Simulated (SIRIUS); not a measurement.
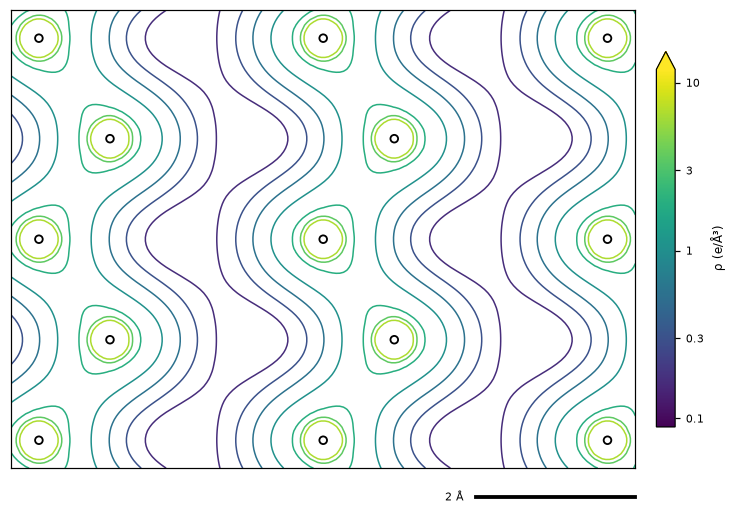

The picture shows: C. Total electron density on the (101) plane of the conventional cell. Circles mark the nuclei in the plane (C).

Space group Fd-3m.

Computed with SIRIUS 7.12.0, Kohn-Sham DFT of a periodic cell, PBE, all-electron FP-LAPW.

```xyz
8
Lattice="3.5667 0.0000 0.0000 0.0000 3.5667 0.0000 0.0000 0.0000 3.5667" Properties=species:S:1:pos:R:3 pbc="T T T"
C     0.8917    0.8917    0.8917
C     2.6751    2.6751    0.8917
C     2.6751    0.8917    2.6751
C     0.8917    2.6751    2.6751
C     0.0000    0.0000    0.0000
C     1.7834    1.7834    0.0000
C     1.7834    0.0000    1.7834
C     0.0000    1.7834    1.7834
```

**Read the bonding off the picture.**

The section cuts through C sites. C–C (1.54 Å): the density is about 1.6 e/Å³ at the midpoint. Between the atoms the lowest density in this plane is 0.09 e/Å³.

Time and hardware: the PBE single point behind this (2 atoms in its input) took 27 s of wall time on one thread of Arm Neoverse V2. The host was shared with other jobs.
